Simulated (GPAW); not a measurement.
# GaAs: what the settings do to the optical spectrum

Aim: to see which settings the spectrum of GaAs depends on, and what each costs.

Main program and level: GPAW 26.7.0; DFT, PBE, plane-wave PAW (GPAW data sets), scalar-relativistic, RPA, optical limit.

**1. The structure**

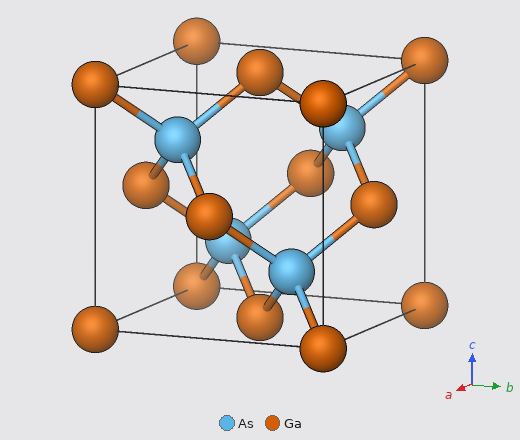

The starting structure, seen slightly off an axis (arsenic blue, gallium orange). This picture shows the conventional cell, with its axes. Bonds to atoms that aren't drawn are left out. Some periodic images of atoms are drawn too.

Structure file:

```cif
data_structure
_symmetry_space_group_name_H-M 'P 1'
_symmetry_Int_Tables_number 1
_cell_length_a 3.9978
_cell_length_b 3.9978
_cell_length_c 3.9978
_cell_angle_alpha 60.000
_cell_angle_beta 60.000
_cell_angle_gamma 60.000
_cell_volume 45.18
loop_
_atom_site_label
_atom_site_type_symbol
_atom_site_fract_x
_atom_site_fract_y
_atom_site_fract_z
_atom_site_occupancy
As1 As 0.75000 0.75000 0.75000 1
Ga2 Ga 0.00000 0.00000 0.00000 1
```

**2. Bands for the response**

The response needs many more empty bands than the density does.

This step: DFT, PBE, plane-wave PAW (GPAW data sets), scalar-relativistic, bands at fixed density (GPAW 26.7.0).

nscf.py reads:

```python
from ase.dft.bandgap import bandgap
from gpaw import GPAW, FermiDirac

calc = GPAW('gs.gpw').fixed_density(kpts={'size': (13, 13, 13), 'gamma': True}, nbands=37, convergence={'bands': 31},
                                    occupations=FermiDirac(0.001), txt='nscf.txt')
print('gap (eV)', bandgap(calc, output=None)[0])
print('direct gap (eV)', bandgap(calc, direct=True, output=None)[0])
print('top band over the Fermi level (eV)', min(calc.get_eigenvalues(kpt=k)[30] for k in range(len(calc.get_ibz_k_points()))) - calc.get_fermi_level())
calc.write('full.gpw', mode='all')
```

Launch:

```sh
$ OMP_NUM_THREADS=1 python nscf.py
```

Numbers of over 12 decimals in the logs are rounded to 6 here.

The program printed:

```text
Diagonalizing LCAO Hamiltonian
Converting LCAO to pw mode
convergence criteria:
- Maximum integral of absolute [eigenst]ate change: 4e-08 eV^2 / valence electron
maximum number of iterations: 150

SCF iterations
|iter     |      energy | eigst |  dens |
|iter:   1||             | +3.77 |       |
|iter:   2||             | +2.10 |       |
|iter:   3||             | +0.38 |       |
[...]
|iter:   9||             | -6.34 |       |
|iter:  10||             | -7.01 |       |
|iter:  11||             | -7.48c|       |
SCF steps: 11
  __  _  _
 | _ |_)|_||  |
 |__||  | ||/\| - 26.7.0

Versions:
  Python: 3.12.14
  ASE:    3.29.0
  Numpy:  2.5.5
  Scipy:  1.18.1
  Libxc:  7.0.0

Input parameters:
  mode=PW(ecut=550.0),
  convergence={'bands': 31},
  gpts=array([24, 24, 24]),
  kpts=MonkhorstPack(size=(13, 13, 13), gamma=True),
  maxiter=150,
  nbands=37,
  occupations=Occupations(name='fermi-dirac', width=0.001, fixmagmom=False),
  parallel={},
  xc=XC(name='PBE')

--- standard output ---
gap (eV) 0.585887
direct gap (eV) 0.585887
top band over the Fermi level (eV) 31.361639
```

The job ended after 76 s (1 thread of Arm Neoverse V2, shared host; peak memory 0.23 GiB).

Numbers from this step:

```
gap on the k-mesh      : 0.5859 eV
direct gap on the mesh : 0.5859 eV
```

**3. Dielectric function, RPA**

Transitions between filled and empty bands, summed over the zone, give the optical response, so mesh, band count and broadening shape it.

The induced potential is part of this response.

This step: DFT, PBE, plane-wave PAW (GPAW data sets), scalar-relativistic, RPA, optical limit (GPAW 26.7.0).

df.py reads:

```python
from gpaw.response.df import DielectricFunction

df = DielectricFunction('full.gpw', frequencies={'type': 'nonlinear', 'domega0': 0.03, 'omega2': 8},
                        ecut=70,
                        eta=0.12,
                        nbands=31,
                        txt='df.txt')
for direction in ['x']:
    df.get_dielectric_function(xc='RPA', direction=direction, filename=f'df_{direction}.csv')
```

Launch:

```sh
$ OMP_NUM_THREADS=1 python df.py
```

The program printed:

```text
Using integrator: PointIntegrator
NonLinearFrequencyDescriptor(from 0.000 to 47.973 eV, 460 points)
Nonperiodic BCs:  [False False False]
Using integrator: PointIntegrator
NonLinearFrequencyDescriptor(from 0.000 to 47.973 eV, 460 points)
Nonperiodic BCs:  [False False False]

Calculating chi0 body with:
    Ground state adapter containing:
    Number of spins: 1
    Number of kpoints: 2197
    Number of irreducible kpoints: 84
    Number of completely occupied states: 4
    Number of partially occupied states: 4

    Linear response parametrization:
    q_c: [0.0, 0.0, 0.0]
[...]
Calculating chi0 optical extensions with:
    Ground state adapter containing:
    Number of spins: 1
    Number of kpoints: 2197
    Number of irreducible kpoints: 84
    Number of completely occupied states: 4
    Number of partially occupied states: 4

    Linear response parametrization:
    Number of frequency points: 460
    Planewave cutoff: 70.0
    Number of bands: 31
    Number of planewaves: 59
    Broadening (eta): 0.12
Integrating chi0 head and wings.

Symmetries of q_c:
    Direct symmetries (Uq -> q): 24
    Indirect symmetries (TUq -> q): 24
In total 48 allowed symmetries.

84 groups of equivalent kpoints. 96.176604% reduction.

Integral kind: spectral function wings
```

The job ended after 8 s (1 thread; peak memory 0.27 GiB).

Read-outs, printed or worked out from the files:

```
electronic dielectric constant ε∞, mean over x, y and z (by symmetry where fewer were run) : 14.26
```

The Im ε, E ∥ x has structure finer than the step of the table below, so its rows give means over 0.5 eV, whole bins alone (the curve runs from 0 to 14.0 eV). Peaks (eV: height): 0.59: 5.87, 2.17: 12.5, 4.24: 19.8, 6.39: 8.33.

Sum at mesh points, not converged in k; values under the direct gap are tails of Lorentzian lines. Im ε, E ∥ x against photon energy; means over each step:

```csv
photon energy (eV),"Im ε, E ∥ x"
0.5,3.11
1.0,1.27
1.5,3.19
2.0,8.15
2.5,9.80
3.0,10.1
3.5,11.1
4.0,16.0
4.5,17.1
5.0,12.9
5.5,7.78
6.0,6.60
6.5,6.95
7.0,3.55
7.5,3.06
8.0,2.48
8.5,2.25
9.0,2.08
9.5,1.58
10.0,1.53
10.5,1.21
11.0,1.05
11.5,0.920
12.0,0.710
12.5,0.567
13.0,0.538
13.5,0.460
```

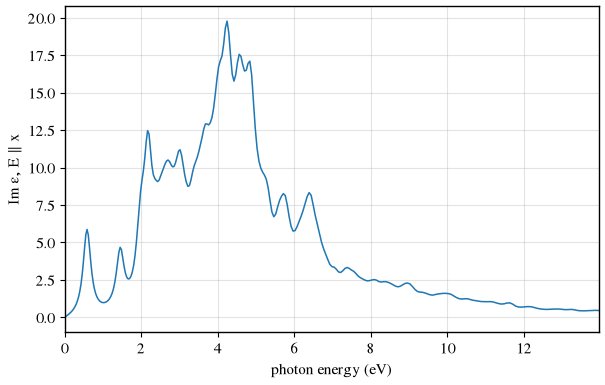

Im ε, E ∥ x against photon energy.

**4. Scissors of 0.25 eV**

A scissors shift moves all empty bands up rigidly, as a cheap stand-in for the quasiparticle correction.

Changes to df.py since step 3:

```diff
@@ -6,2 +6,3 @@
                         nbands=31,
+                        eshift=0.25,
                         txt='df.txt')
```

Launch:

```sh
$ OMP_NUM_THREADS=1 python df.py
```

The program printed:

```text
Using integrator: PointIntegrator
NonLinearFrequencyDescriptor(from 0.000 to 47.973 eV, 460 points)
Nonperiodic BCs:  [False False False]
Using integrator: PointIntegrator
NonLinearFrequencyDescriptor(from 0.000 to 47.973 eV, 460 points)
Nonperiodic BCs:  [False False False]

Calculating chi0 body with:
    Ground state adapter containing:
    Number of spins: 1
    Number of kpoints: 2197
    Number of irreducible kpoints: 84
    Number of completely occupied states: 4
    Number of partially occupied states: 4

    Linear response parametrization:
    q_c: [0.0, 0.0, 0.0]
[...]
Calculating chi0 optical extensions with:
    Ground state adapter containing:
    Number of spins: 1
    Number of kpoints: 2197
    Number of irreducible kpoints: 84
    Number of completely occupied states: 4
    Number of partially occupied states: 4

    Linear response parametrization:
    Number of frequency points: 460
    Planewave cutoff: 70.0
    Number of bands: 31
    Number of planewaves: 59
    Broadening (eta): 0.12
Integrating chi0 head and wings.

Symmetries of q_c:
    Direct symmetries (Uq -> q): 24
    Indirect symmetries (TUq -> q): 24
In total 48 allowed symmetries.

84 groups of equivalent kpoints. 96.176604% reduction.

Integral kind: spectral function wings
```

The job ended after 8.5 s (1 thread; peak memory 0.27 GiB).

Numbers from this step:

| Item | Value |
| --- | --- |
| electronic dielectric constant ε∞, mean over x, y and z (by symmetry where fewer were run) | 12.86 |

The Im ε has structure finer than the step of the table below, so its rows give means over 0.5 eV, whole bins alone (the curve runs from 0 to 14.0 eV). Peaks (eV: height): base run 0.59: 5.87, 2.17: 12.5, 4.24: 19.8, 6.39: 8.33; scissors of 0.25 eV 0.85: 5.84, 2.43: 12.6, 4.47: 19.8, 6.66: 8.36.

The runs together. The Im ε by photon energy; means over each step:

```csv
photon energy (eV),base run,scissors of 0.25 eV
0.5,3.11,1.13
1.0,1.27,2.97
1.5,3.19,2.30
2.0,8.15,4.21
2.5,9.80,10.3
3.0,10.1,10.3
3.5,11.1,9.92
4.0,16.0,13.2
4.5,17.1,17.6
5.0,12.9,16.3
5.5,7.78,9.07
6.0,6.60,7.27
6.5,6.95,7.19
7.0,3.55,4.98
7.5,3.06,3.21
8.0,2.48,2.70
8.5,2.25,2.42
9.0,2.08,2.18
9.5,1.58,1.81
10.0,1.53,1.56
10.5,1.21,1.37
11.0,1.05,1.13
11.5,0.920,0.985
12.0,0.710,0.823
12.5,0.567,0.654
13.0,0.538,0.549
13.5,0.460,0.503
```

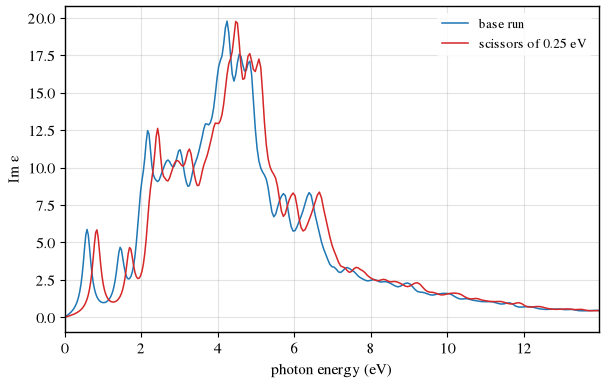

Im ε, plotted against photon energy.

ε∞ goes from 14.3 to 12.9, at about the same cost with the bands' step included (this step alone took 8.5 s, against 8 s).

**5. Scissors of 0.5 eV**

Changes to df.py since step 4:

```diff
@@ -6,3 +6,3 @@
                         nbands=31,
-                        eshift=0.25,
+                        eshift=0.5,
                         txt='df.txt')
```

Launch:

```sh
$ OMP_NUM_THREADS=1 python df.py
```

The program printed:

```text
Using integrator: PointIntegrator
NonLinearFrequencyDescriptor(from 0.000 to 47.973 eV, 460 points)
Nonperiodic BCs:  [False False False]
Using integrator: PointIntegrator
NonLinearFrequencyDescriptor(from 0.000 to 47.973 eV, 460 points)
Nonperiodic BCs:  [False False False]

Calculating chi0 body with:
    Ground state adapter containing:
    Number of spins: 1
    Number of kpoints: 2197
    Number of irreducible kpoints: 84
    Number of completely occupied states: 4
    Number of partially occupied states: 4

    Linear response parametrization:
    q_c: [0.0, 0.0, 0.0]
[...]
Calculating chi0 optical extensions with:
    Ground state adapter containing:
    Number of spins: 1
    Number of kpoints: 2197
    Number of irreducible kpoints: 84
    Number of completely occupied states: 4
    Number of partially occupied states: 4

    Linear response parametrization:
    Number of frequency points: 460
    Planewave cutoff: 70.0
    Number of bands: 31
    Number of planewaves: 59
    Broadening (eta): 0.12
Integrating chi0 head and wings.

Symmetries of q_c:
    Direct symmetries (Uq -> q): 24
    Indirect symmetries (TUq -> q): 24
In total 48 allowed symmetries.

84 groups of equivalent kpoints. 96.176604% reduction.

Integral kind: spectral function wings
```

Elapsed: 8.1 s, on 1 thread; peak memory 0.27 GiB.

Read-outs, printed or worked out from the files:

| Item | Value |
| --- | --- |
| electronic dielectric constant ε∞, mean over x, y and z (by symmetry where fewer were run) | 11.86 |

The Im ε has structure finer than the step of the table below, so its rows give means over 0.5 eV, whole bins alone (the curve runs from 0 to 14.0 eV). Peaks (eV: height): base run 0.59: 5.87, 2.17: 12.5, 4.24: 19.8, 6.39: 8.33; scissors of 0.5 eV 1.08: 5.86, 2.66: 12.4, 4.75: 19.8, 6.87: 8.32.

The runs together. Im ε against photon energy; means over each step:

```csv
photon energy (eV),base run,scissors of 0.5 eV
0.5,3.11,0.340
1.0,1.27,3.22
1.5,3.19,1.34
2.0,8.15,3.24
2.5,9.80,8.19
3.0,10.1,9.86
3.5,11.1,10.2
4.0,16.0,11.1
4.5,17.1,16.1
5.0,12.9,17.2
5.5,7.78,13.0
6.0,6.60,7.83
6.5,6.95,6.65
7.0,3.55,7.00
7.5,3.06,3.58
8.0,2.48,3.09
8.5,2.25,2.50
9.0,2.08,2.27
9.5,1.58,2.11
10.0,1.53,1.60
10.5,1.21,1.55
11.0,1.05,1.22
11.5,0.920,1.06
12.0,0.710,0.934
12.5,0.567,0.718
13.0,0.538,0.574
13.5,0.460,0.545
```

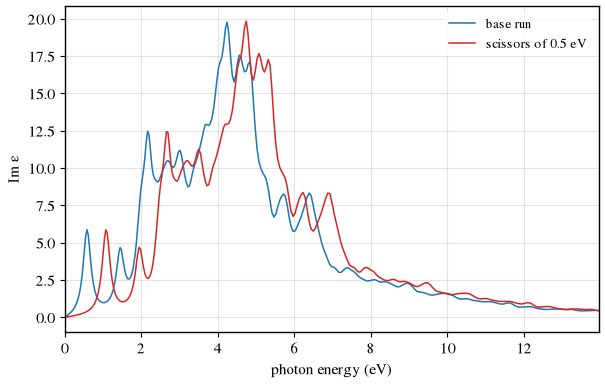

Im ε against photon energy.

ε∞ goes from 14.3 to 11.9, at about the same cost with the bands' step included (this step alone took 8.1 s, against 8 s).

**6. Scissors of 0.75 eV**

The gap is opened by hand; the transitions move up and the static response falls.

Changes to df.py since step 5:

```diff
@@ -6,3 +6,3 @@
                         nbands=31,
-                        eshift=0.5,
+                        eshift=0.75,
                         txt='df.txt')
```

Launch:

```sh
$ OMP_NUM_THREADS=1 python df.py
```

The program printed:

```text
Using integrator: PointIntegrator
NonLinearFrequencyDescriptor(from 0.000 to 47.973 eV, 460 points)
Nonperiodic BCs:  [False False False]
Using integrator: PointIntegrator
NonLinearFrequencyDescriptor(from 0.000 to 47.973 eV, 460 points)
Nonperiodic BCs:  [False False False]

Calculating chi0 body with:
    Ground state adapter containing:
    Number of spins: 1
    Number of kpoints: 2197
    Number of irreducible kpoints: 84
    Number of completely occupied states: 4
    Number of partially occupied states: 4

    Linear response parametrization:
    q_c: [0.0, 0.0, 0.0]
[...]
Calculating chi0 optical extensions with:
    Ground state adapter containing:
    Number of spins: 1
    Number of kpoints: 2197
    Number of irreducible kpoints: 84
    Number of completely occupied states: 4
    Number of partially occupied states: 4

    Linear response parametrization:
    Number of frequency points: 460
    Planewave cutoff: 70.0
    Number of bands: 31
    Number of planewaves: 59
    Broadening (eta): 0.12
Integrating chi0 head and wings.

Symmetries of q_c:
    Direct symmetries (Uq -> q): 24
    Indirect symmetries (TUq -> q): 24
In total 48 allowed symmetries.

84 groups of equivalent kpoints. 96.176604% reduction.

Integral kind: spectral function wings
```

It took 8 s on 1 thread; peak memory 0.27 GiB.

Numbers from this step:

* electronic dielectric constant ε∞, mean over x, y and z (by symmetry where fewer were run): 11.08
* main peak of Im epsilon, first axis: 4.988 eV

The Im ε has structure finer than the step of the table below, so its rows give means over 0.5 eV, whole bins alone (the curve runs from 0 to 14.0 eV). Peaks (eV: height): base run 0.59: 5.87, 2.17: 12.5, 4.24: 19.8, 6.39: 8.33; scissors of 0.75 eV 1.35: 5.87, 2.94: 12.6, 4.98: 19.9, 7.15: 8.41.

The runs together. Table of Im ε by photon energy; means over each step:

```csv
photon energy (eV),base run,scissors of 0.75 eV
0.5,3.11,0.176
1.0,1.27,1.22
1.5,3.19,3.02
2.0,8.15,2.34
2.5,9.80,4.25
3.0,10.1,10.3
3.5,11.1,10.3
4.0,16.0,9.96
4.5,17.1,13.2
5.0,12.9,17.7
5.5,7.78,16.4
6.0,6.60,9.13
6.5,6.95,7.31
7.0,3.55,7.24
7.5,3.06,5.03
8.0,2.48,3.24
8.5,2.25,2.73
9.0,2.08,2.44
9.5,1.58,2.20
10.0,1.53,1.83
10.5,1.21,1.58
11.0,1.05,1.38
11.5,0.920,1.14
12.0,0.710,0.995
12.5,0.567,0.833
13.0,0.538,0.662
13.5,0.460,0.555
```

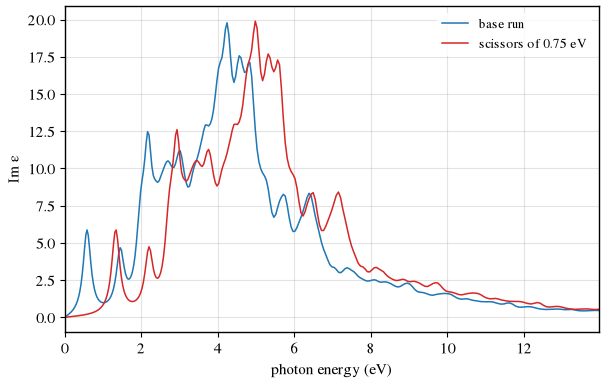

Im ε, plotted against photon energy.

ε∞ goes from 14.3 to 11.1, at about the same cost with the bands' step included (this step alone took 8 s, against 8 s).

**7. Scissors of 1 eV**

Changes to df.py since step 6:

```diff
@@ -6,3 +6,3 @@
                         nbands=31,
-                        eshift=0.75,
+                        eshift=1,
                         txt='df.txt')
```

Launch:

```sh
$ OMP_NUM_THREADS=1 python df.py
```

The program printed:

```text
Using integrator: PointIntegrator
NonLinearFrequencyDescriptor(from 0.000 to 47.973 eV, 460 points)
Nonperiodic BCs:  [False False False]
Using integrator: PointIntegrator
NonLinearFrequencyDescriptor(from 0.000 to 47.973 eV, 460 points)
Nonperiodic BCs:  [False False False]

Calculating chi0 body with:
    Ground state adapter containing:
    Number of spins: 1
    Number of kpoints: 2197
    Number of irreducible kpoints: 84
    Number of completely occupied states: 4
    Number of partially occupied states: 4

    Linear response parametrization:
    q_c: [0.0, 0.0, 0.0]
[...]
Calculating chi0 optical extensions with:
    Ground state adapter containing:
    Number of spins: 1
    Number of kpoints: 2197
    Number of irreducible kpoints: 84
    Number of completely occupied states: 4
    Number of partially occupied states: 4

    Linear response parametrization:
    Number of frequency points: 460
    Planewave cutoff: 70.0
    Number of bands: 31
    Number of planewaves: 59
    Broadening (eta): 0.12
Integrating chi0 head and wings.

Symmetries of q_c:
    Direct symmetries (Uq -> q): 24
    Indirect symmetries (TUq -> q): 24
In total 48 allowed symmetries.

84 groups of equivalent kpoints. 96.176604% reduction.

Integral kind: spectral function wings
```

Run time: 8.3 s. Hardware: 1 thread; peak memory 0.27 GiB.

Read-outs, printed or worked out from the files:

- electronic dielectric constant ε∞, mean over x, y and z (by symmetry where fewer were run): 10.44
- main peak of Im epsilon, first axis: 5.238 eV

The Im ε has structure finer than the step of the table below, so its rows give means over 1 eV, whole bins alone (the curve runs from 0 to 14.0 eV). Peaks (eV: height): base run 0.6: 5.87, 2.2: 12.5, 4.2: 19.8, 6.4: 8.33; scissors of 1 eV 1.6: 5.96, 3.2: 12.7, 5.2: 19.8, 7.4: 8.39.

The runs together. The Im ε by photon energy; means over each step:

```csv
photon energy (eV),base run,scissors of 1 eV
1,2.59,0.723
2,7.20,2.69
3,10.1,7.29
4,15.4,10.2
5,12.7,15.5
6,7.21,12.8
7,4.08,7.30
8,2.55,4.14
9,1.99,2.60
10,1.46,2.02
11,1.05,1.49
12,0.734,1.07
13,0.523,0.752
```

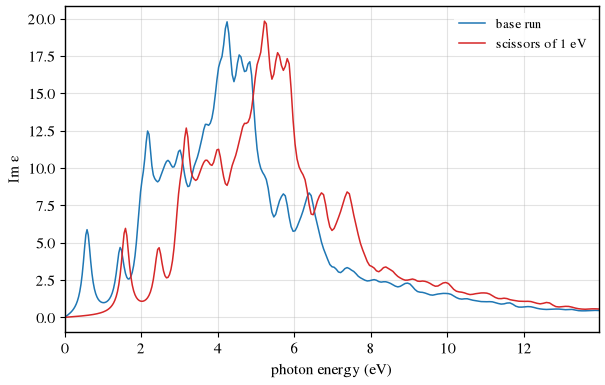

Im ε against photon energy.

ε∞ goes from 14.3 to 10.4, at about the same cost with the bands' step included (this step alone took 8.3 s, against 8 s).

**8. Scissors of 1.5 eV**

Changes to df.py since step 7:

```diff
@@ -6,3 +6,3 @@
                         nbands=31,
-                        eshift=1,
+                        eshift=1.5,
                         txt='df.txt')
```

Launch:

```sh
$ OMP_NUM_THREADS=1 python df.py
```

The program printed:

```text
Using integrator: PointIntegrator
NonLinearFrequencyDescriptor(from 0.000 to 47.973 eV, 460 points)
Nonperiodic BCs:  [False False False]
Using integrator: PointIntegrator
NonLinearFrequencyDescriptor(from 0.000 to 47.973 eV, 460 points)
Nonperiodic BCs:  [False False False]

Calculating chi0 body with:
    Ground state adapter containing:
    Number of spins: 1
    Number of kpoints: 2197
    Number of irreducible kpoints: 84
    Number of completely occupied states: 4
    Number of partially occupied states: 4

    Linear response parametrization:
    q_c: [0.0, 0.0, 0.0]
[...]
Calculating chi0 optical extensions with:
    Ground state adapter containing:
    Number of spins: 1
    Number of kpoints: 2197
    Number of irreducible kpoints: 84
    Number of completely occupied states: 4
    Number of partially occupied states: 4

    Linear response parametrization:
    Number of frequency points: 460
    Planewave cutoff: 70.0
    Number of bands: 31
    Number of planewaves: 59
    Broadening (eta): 0.12
Integrating chi0 head and wings.

Symmetries of q_c:
    Direct symmetries (Uq -> q): 24
    Indirect symmetries (TUq -> q): 24
In total 48 allowed symmetries.

84 groups of equivalent kpoints. 96.176604% reduction.

Integral kind: spectral function wings
```

Wall time 8.1 s (1 thread); peak memory 0.27 GiB.

Numbers from this step:

| Item | Value |
| --- | --- |
| electronic dielectric constant ε∞, mean over x, y and z (by symmetry where fewer were run) | 9.425 |
| main peak of Im epsilon, first axis | 5.739 eV |

The Im ε has structure finer than the step of the table below, so its rows give means over 1 eV, whole bins alone (the curve runs from 0 to 14.0 eV). Peaks (eV: height): base run 0.6: 5.87, 2.2: 12.5, 4.2: 19.8, 6.4: 8.33; scissors of 1.5 eV 2.1: 5.92, 3.7: 12.7, 5.7: 19.8, 7.9: 8.47.

The runs together. The Im ε by photon energy; means over each step:

```csv
photon energy (eV),base run,scissors of 1.5 eV
1,2.59,0.168
2,7.20,2.16
3,10.1,3.32
4,15.4,10.4
5,12.7,11.6
6,7.21,17.1
7,4.08,8.27
8,2.55,6.19
9,1.99,3.02
10,1.46,2.35
11,1.05,1.73
12,0.734,1.28
13,0.523,0.929
```

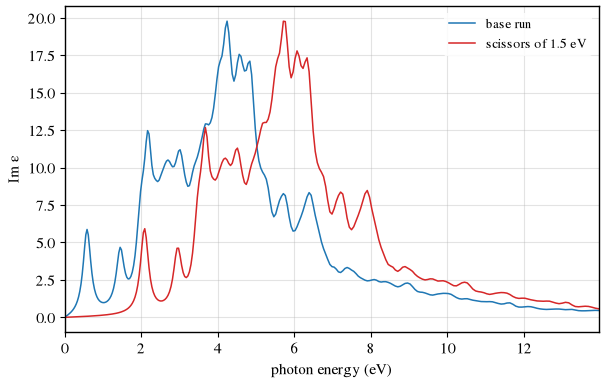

Im ε, plotted against photon energy.

ε∞ goes from 14.3 to 9.43, at about the same cost with the bands' step included (this step alone took 8.1 s, against 8 s).

**9. Runs side by side**

Times include the step that made the bands; memory is that of the last step alone.

Times are for 1 thread of Arm Neoverse V2, shared host. Results by setting:

```csv
no.,run,"electronic dielectric constant ε∞, mean over x, y and z (by symmetry where fewer were run)",time,memory (GiB)
1,"dielectric function, RPA",14.26,84 s,0.27
2,scissors of 0.25 eV,12.86,85 s,0.27
3,scissors of 0.5 eV,11.86,85 s,0.27
4,scissors of 0.75 eV,11.08,84 s,0.27
5,scissors of 1 eV,10.44,85 s,0.27
6,scissors of 1.5 eV,9.425,85 s,0.27
```

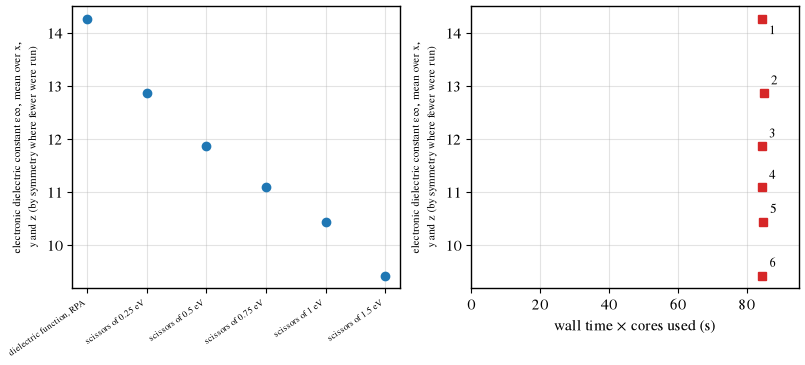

The series as plots; the last panel sets the first result against cost, with the runs numbered as in the table.

**10. What came out**

```json
{
  "electronic dielectric constant ε∞, mean over x, y and z (by symmetry where fewer were run) (RPA)": "14.3"
}
```

In words: ε∞ moves most in “scissors of 1.5 eV” (-34 %), “scissors of 1 eV” (-27 %) and “scissors of 0.75 eV” (-22 %). On the mesh the gap is 0.59 eV and the least direct gap 0.59 eV. Across the runs of step 9 the electronic dielectric constant ε∞, mean over x, y and z (by symmetry where fewer were run) runs from 9.43 (scissors of 1.5 eV) to 14.3 (dielectric function, RPA). Excitons and phonon-assisted transitions are missing; PBE gaps are as a rule too small, which pulls the onset down and ε∞ up. In the base run the sum runs over mesh points 0.15 Å⁻¹ apart with no interpolation, so peaks are partly noise of the mesh; over so small a direct gap single mesh points weigh heavily, so ε∞, n and their changes from run to run can be far off.

[Machine, clock and banner lines and Python warnings are left out of the logs.]

[Logs are printed without paths, hosts, clocks, repeated set-up lines and the standing remarks that a program may print on its own settings, such as how far it seeks lower states.]

[Hosts, paths, dates, database ids (printed as entryN), source tags and the programs' standing remarks are cut or masked in the printed files.]
